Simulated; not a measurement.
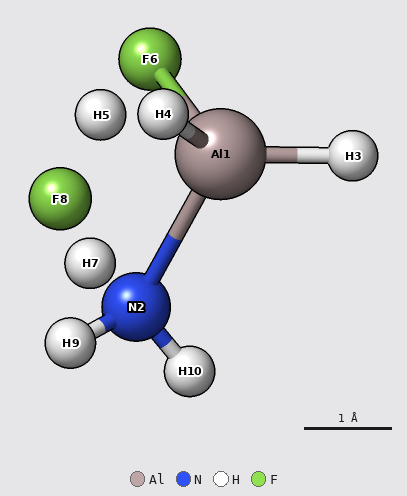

The starting structure (ball-and-stick view, seen at a tilt; atoms are numbered from 1 in the order of the input). Sticks mark near contacts. Bond lengths as drawn: Al–F 2.11 Å, Al–H 1.54 Å, Al–N 2.24 Å and H–N 1.01 Å.

## Geometry relaxation of AlNH6F2

AlNH6F2, computed with RKS PBE0-D4/def2-SVP.

The input holds or restrains some coordinates. Figures and captions count atoms from 1; the log counts them from 0 in places.

Input
```yaml
crystal:
  periodic: [false, false, false]
  atoms:
    - {symbol: Al, position_ang: [-1.183400, 0.834700, -0.105700]}
    - {symbol: N, position_ang: [0.506400, -0.329000, -0.998200]}
    - {symbol: H, position_ang: [-2.539600, 0.131500, -0.265200]}
    - {symbol: H, position_ang: [-1.062700, 2.356200, -0.274600]}
    - {symbol: H, position_ang: [0.594600, -0.444400, 1.703100]}
    - {symbol: F, position_ang: [-0.347000, 0.295000, 1.755100]}
    - {symbol: H, position_ang: [1.135100, -0.828500, 0.069900]}
    - {symbol: F, position_ang: [1.457000, -1.104600, 1.199900]}
    - {symbol: H, position_ang: [1.193100, 0.211700, -1.511500]}
    - {symbol: H, position_ang: [0.246500, -1.122800, -1.572800]}
basis:
  gaussian: {orbitals: def2-SVP}
hamiltonian: {xc: pbe0, dispersion: d4}
relax: {f_tol: 0.04, max_steps: 150, escape_saddle: false, constraints: [{distance: [0, 5]}, {distance: [4, 7]}, {distance: [1, 6]}, {distance: [0, 1]}, {distance: [4, 5]}, {distance: [6, 7]}]}
```

Run as:
```bash
dft run in.yaml --threads 4 --pin off --events-out ev --progress --plain --max-ram 9574MiB
```

The program's output
```
Functional definition: PBE0
  name "PBE0"
  cite "Adamo & Barone, J. Chem. Phys. 110, 6158 (1999) doi:10.1063/1.478522"
  cite "Perdew, Burke & Ernzerhof, Phys. Rev. Lett. 77, 3865 (1996) doi:10.1103/PhysRevLett.77.3865"
  parent pbe
  parameter a = 0.25
  parameter kappa = 0.804
  parameter beta = 0.06672455060314922
  exchange = (1 - a)*pbe_x(kappa = kappa, mu = beta*pi^2/3) + a*exact_x
  correlation = pbe_c(beta = beta)
949 factors; integrals over basis functions are off by at most 6.8e-4 eV
mean field evaluation 1: about -13597.1054 eV, gradient 5.4e1 eV
mean field evaluation 2: about -13592.4158 eV, gradient 7.1e1 eV
mean field evaluation 4: about -13602.4003 eV, gradient 3.2e0 eV
mean field evaluation 8: about -13602.4286 eV, gradient 1.6e-1 eV
mean field -13602.42859932 eV, -499.8800309676 hartree, gradient 1.5e-5 eV, S^2 0.000000; 0 other end points of the search recorded, 0 dependent functions left out
the calculation of the forces begins
reference -13602.42862883 eV, -499.8800320524 hartree; 22, 22 occupied and 68, 68 virtual orbitals, 949 factors
relax step   1: F+E_penalty+E_count = -13602.54060486 eV  Δ(F+E_penalty+E_count) = +0.000e0 eV  max|allowed force component| = 6.444e-1 eV/Å  Δτ_max = 0.0000 Å  (24 SCF iters, accepted)
  distance Al 0 - F 5 held at 2.110312 Å   reaction = +1.9603e0 eV/Å
  distance H 4 - F 7 held at 1.197000 Å   reaction = +1.4016e0 eV/Å
  distance N 1 - H 6 held at 1.336264 Å   reaction = +2.1952e0 eV/Å
  distance Al 0 - N 1 held at 2.237449 Å   reaction = +2.2170e0 eV/Å
  distance H 4 - F 5 held at 1.198343 Å   reaction = +1.2364e0 eV/Å
  distance H 6 - F 7 held at 1.206959 Å   reaction = +3.7426e-2 eV/Å
these checks for a lower state are left out or cut short: starts, cluster_reference, orbital_swaps, neighbouring_geometries, increment
949 factors; integrals over basis functions are off by at most 7.0e-4 eV
mean field evaluation 16: about -13602.4851 eV, gradient 3.8e0 eV
mean field -13602.52999840 eV, -499.8837573151 hartree, gradient 7.8e-6 eV, S^2 0.000000; 0 other end points of the search recorded, 0 dependent functions left out
the calculation of the forces begins
reference -13602.53002791 eV, -499.8837583995 hartree; 22, 22 occupied and 68, 68 virtual orbitals, 949 factors
relax step   2: F+E_penalty+E_count = -13602.64219973 eV  Δ(F+E_penalty+E_count) = -1.016e-1 eV  max|allowed force component| = 1.568e-1 eV/Å  Δτ_max = 0.1594 Å  (28 SCF iters, accepted)
  distance Al 0 - F 5 held at 2.110312 Å   reaction = +1.8410e0 eV/Å
  distance H 4 - F 7 held at 1.197000 Å   reaction = +1.4743e0 eV/Å
  distance N 1 - H 6 held at 1.336264 Å   reaction = +2.0468e0 eV/Å
  distance Al 0 - N 1 held at 2.237449 Å   reaction = +2.0651e0 eV/Å
  distance H 4 - F 5 held at 1.198343 Å   reaction = +1.2843e0 eV/Å
  distance H 6 - F 7 held at 1.206959 Å   reaction = -3.3425e-3 eV/Å
these checks for a lower state are left out or cut short: starts, cluster_reference, orbital_swaps, neighbouring_geometries, increment
949 factors; integrals over basis functions are off by at most 7.0e-4 eV
mean field -13602.53469656 eV, -499.8839299693 hartree, gradient 8.5e-6 eV, S^2 0.000000; 0 other end points of the search recorded, 0 dependent functions left out
the calculation of the forces begins
reference -13602.53472607 eV, -499.8839310537 hartree; 22, 22 occupied and 68, 68 virtual orbitals, 949 factors
relax step   3: F+E_penalty+E_count = -13602.64692131 eV  Δ(F+E_penalty+E_count) = -4.722e-3 eV  max|allowed force component| = 6.125e-2 eV/Å  Δτ_max = 0.0217 Å  (28 SCF iters, accepted)
  distance Al 0 - F 5 held at 2.110312 Å   reaction = +1.8906e0 eV/Å
  distance H 4 - F 7 held at 1.197000 Å   reaction = +1.4639e0 eV/Å
  distance N 1 - H 6 held at 1.336264 Å   reaction = +1.9920e0 eV/Å
  distance Al 0 - N 1 held at 2.237449 Å   reaction = +2.0495e0 eV/Å
  distance H 4 - F 5 held at 1.198343 Å   reaction = +1.3308e0 eV/Å
  distance H 6 - F 7 held at 1.206959 Å   reaction = +2.2430e-2 eV/Å
these checks for a lower state are left out or cut short: starts, cluster_reference, orbital_swaps, neighbouring_geometries, increment
949 factors; integrals over basis functions are off by at most 7.0e-4 eV
mean field evaluation 32: about -13602.5354 eV, gradient 9.8e-4 eV
mean field -13602.53542540 eV, -499.8839567538 hartree, gradient 7.0e-6 eV, S^2 0.000000; 0 other end points of the search recorded, 0 dependent functions left out
the calculation of the forces begins
reference -13602.53545489 eV, -499.8839578374 hartree; 22, 22 occupied and 68, 68 virtual orbitals, 949 factors
relax step   4: F+E_penalty+E_count = -13602.64767007 eV  Δ(F+E_penalty+E_count) = -7.488e-4 eV  max|allowed force component| = 1.306e-2 eV/Å  Δτ_max = 0.0089 Å  (23 SCF iters, accepted)
```

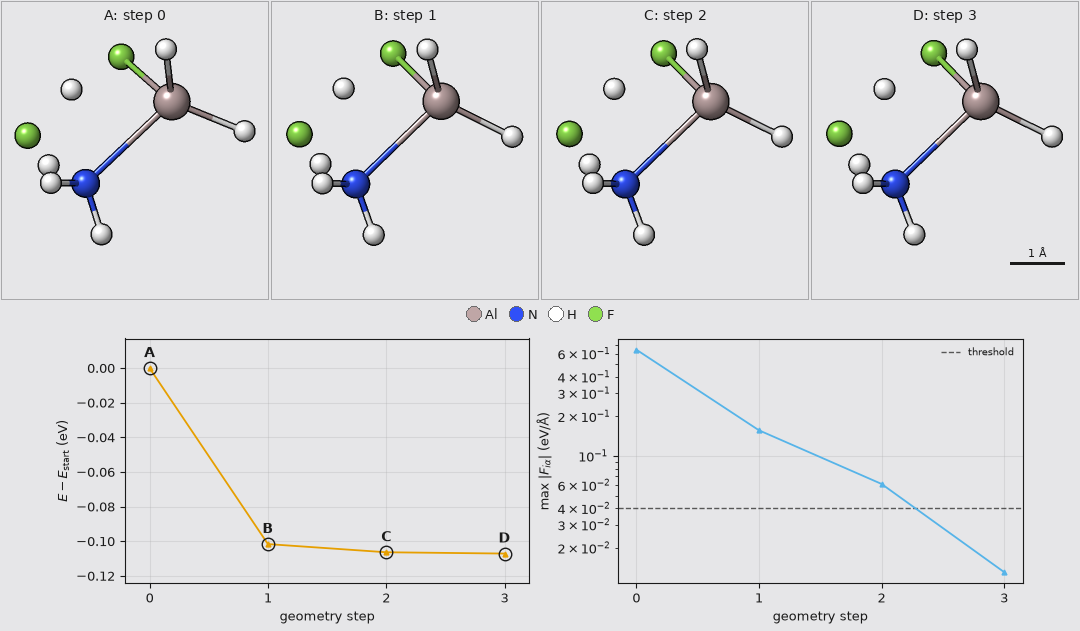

Frames of the restrained relaxation (ball-and-stick view, seen at a tilt) above the curves, on which the letters mark them (the first geometry is step 0 here and step 1 in the log).

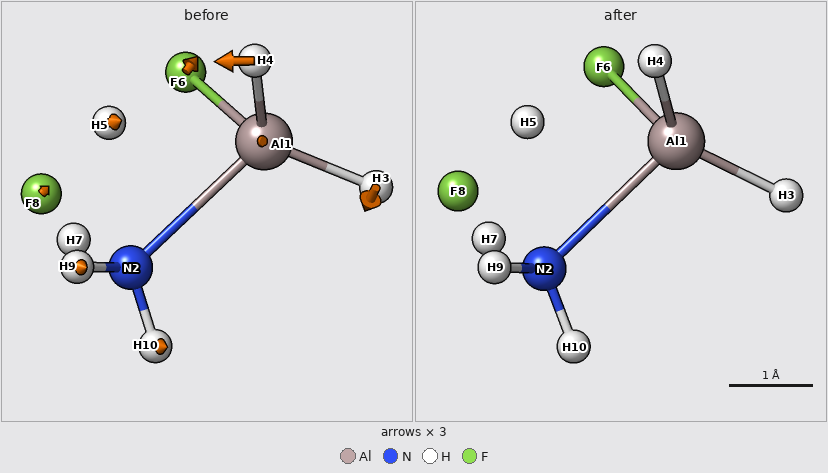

Before (left) and after (right) the restrained relaxation, at one scale (ball-and-stick view, seen at a tilt). The orange arrows give the displacements, magnified 3 times. The largest move after the best rigid fit is that of H4, 0.17 Å. Largest moves by element: H 0.17 Å, F 0.09 Å, Al 0.04 Å, N 0.02 Å. Among the contacts that change: Al1–H3 1.536 → 1.578 Å, N2–H10 1.014 → 1.020 Å. Among the angles that change: H3–Al1–H4 120.8° → 130.3°, N2–Al1–H4 114.3° → 108.8°, N2–Al1–H3 112.8° → 108.4°. After 3 geometry steps the energy has fallen by 0.107 eV. The largest force component goes from 0.64 to 0.013 eV/Å. (Atoms are counted from 1 in the order of the input.)

```
  distance Al 0 - F 5 held at 2.110312 Å   reaction = +1.8969e0 eV/Å
  distance H 4 - F 7 held at 1.197000 Å   reaction = +1.4688e0 eV/Å
  distance N 1 - H 6 held at 1.336264 Å   reaction = +2.0096e0 eV/Å
  distance Al 0 - N 1 held at 2.237449 Å   reaction = +2.0542e0 eV/Å
  distance H 4 - F 5 held at 1.198343 Å   reaction = +1.3375e0 eV/Å
  distance H 6 - F 7 held at 1.206959 Å   reaction = +3.9853e-2 eV/Å
949 factors; integrals over basis functions are off by at most 7.0e-4 eV
mean field -13602.53542540 eV, -499.8839567538 hartree, gradient 7.0e-6 eV, S^2 0.000000; 1 other end points of the search recorded, 0 dependent functions left out
the calculation of the forces begins
reference -13602.53545489 eV, -499.8839578374 hartree; 22, 22 occupied and 68, 68 virtual orbitals, 949 factors
Total energy: -13602.64769956 eV, -499.8880827531 hartree
Atom 0 at    -1.163646     0.814698    -0.078690 Å, force     2.226418    -1.487308     0.853406 eV/Å
Atom 1 at     0.514385    -0.332679    -1.013525 Å, force    -0.637902     0.322531     2.494798 eV/Å
Atom 2 at    -2.493019    -0.017708    -0.251337 Å, force     0.008479     0.002177    -0.002820 eV/Å
Atom 3 at    -0.893380     2.357293    -0.269180 Å, force    -0.001430    -0.004329     0.000186 eV/Å
Atom 4 at     0.542398    -0.403027     1.669352 Å, force     0.029113    -0.017129    -0.386095 eV/Å
Atom 5 at    -0.402343     0.317430     1.825663 Å, force     0.366917    -0.362926    -1.889350 eV/Å
Atom 6 at     1.121521    -0.815568     0.074504 Å, force    -0.901002     0.718599    -1.602866 eV/Å
Atom 7 at     1.423063    -1.073948     1.214268 Å, force    -1.089585     0.832541     0.516803 eV/Å
Atom 8 at     1.155247     0.245658    -1.556535 Å, force    -0.011606    -0.003953     0.010504 eV/Å
Atom 9 at     0.195774    -1.092348    -1.614520 Å, force     0.010597    -0.000204     0.005433 eV/Å
Dipole moment:     0.083482    -0.042669    -0.610492 e Å
```

Trajectory as extended XYZ (Å, eV, eV/Å), 4 frames, from step=1 to step=4
```
10
Properties=species:S:1:pos:R:3:forces:R:3 step=1 energy=-13602.54061
Al   -1.1834    0.8347   -0.1057    2.6440  -1.8142   1.0258
N     0.5064   -0.3290   -0.9982   -0.4878   0.2112   2.6967
H    -2.5396    0.1315   -0.2652   -0.4709  -0.5467  -0.0560
H    -1.0627    2.3562   -0.2746    0.3387   0.6444  -0.0701
H     0.5946   -0.4444    1.7031   -0.0416   0.0822  -0.9884
F    -0.3470    0.2950    1.7551    0.1173  -0.2229  -1.4218
H     1.1351   -0.8285    0.0699   -1.1212   0.8826  -1.4239
F     1.4570   -1.1046    1.1999   -0.8867   0.6665   0.7386
H     1.1931    0.2117   -1.5115    0.0820   0.2085  -0.2420
H     0.2465   -1.1228   -1.5728   -0.1739  -0.1117  -0.2589
10
Properties=species:S:1:pos:R:3:forces:R:3 step=2 energy=-13602.64220
Al   -1.1701    0.8187   -0.0758    2.2937  -1.4997   0.7667
N     0.5046   -0.3255   -1.0205   -0.5894   0.2655   2.5673
H    -2.4950   -0.0153   -0.2573   -0.0163  -0.0126   0.0249
H    -0.9034    2.3603   -0.2735   -0.0007   0.0057   0.0229
H     0.5556   -0.4124    1.6950    0.0068   0.0067  -0.6260
F    -0.3875    0.3166    1.8186    0.2808  -0.3275  -1.7471
H     1.0998   -0.8027    0.0766   -0.8552   0.6881  -1.6686
F     1.4216   -1.0789    1.2066   -1.0512   0.8085   0.6398
H     1.1664    0.2377   -1.5538   -0.0383   0.0352   0.0054
H     0.2080   -1.0987   -1.6160   -0.0303   0.0302   0.0147
10
Properties=species:S:1:pos:R:3:forces:R:3 step=3 energy=-13602.64692
Al   -1.1651    0.8185   -0.0840    2.2296  -1.5226   0.8772
N     0.5119   -0.3336   -1.0149   -0.6265   0.3463   2.4770
H    -2.4919   -0.0216   -0.2480    0.0128   0.0241  -0.0130
H    -0.8954    2.3636   -0.2661   -0.0065  -0.0265  -0.0126
H     0.5461   -0.4047    1.6770    0.0036  -0.0089  -0.4718
F    -0.3987    0.3188    1.8176    0.3562  -0.3510  -1.8218
H     1.1156   -0.8141    0.0761   -0.8893   0.7080  -1.6093
F     1.4212   -1.0774    1.2137   -1.0686   0.8296   0.5421
H     1.1546    0.2466   -1.5543   -0.0130  -0.0194   0.0143
H     0.2015   -1.0962   -1.6171    0.0017   0.0205   0.0178
10
Properties=species:S:1:pos:R:3:forces:R:3 step=4 energy=-13602.64767
Al   -1.1636    0.8147   -0.0787    2.2264  -1.4873   0.8534
N     0.5144   -0.3327   -1.0135   -0.6379   0.3225   2.4948
H    -2.4930   -0.0177   -0.2513    0.0085   0.0022  -0.0028
H    -0.8934    2.3573   -0.2692   -0.0014  -0.0043   0.0002
H     0.5424   -0.4030    1.6694    0.0291  -0.0171  -0.3861
F    -0.4023    0.3174    1.8257    0.3669  -0.3629  -1.8894
H     1.1215   -0.8156    0.0745   -0.9010   0.7186  -1.6029
F     1.4231   -1.0739    1.2143   -1.0896   0.8325   0.5168
H     1.1552    0.2457   -1.5565   -0.0116  -0.0040   0.0105
H     0.1958   -1.0923   -1.6145    0.0106  -0.0002   0.0054
```

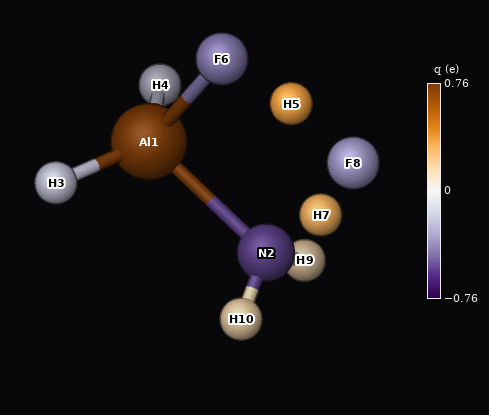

Mulliken charges, as the colour of each atom (ball-and-stick view, seen at a tilt; atoms are numbered from 1 in the order of the input). By element: Al +0.72, N −0.54, H −0.18 to +0.37 and F −0.43 to −0.37 e.

Key numbers

```csv
quantity,value
outcome,converged under the restraints of the input
total energy,−13602.6477 eV
mean-field energy,−13602.5355 eV
dispersion energy,−0.1122 eV
SCF solution under orbital rotations,stable
"largest force (length of the vector) at the end, held atoms and coordinates included",2.810 eV/Å
dipole moment,2.97 D
hardware,"4 threads of Arm Neoverse V1, 23 GiB of memory available, shared host"
wall time,6.5 s (CPU time 19 s)
peak memory,0.18 GiB
```
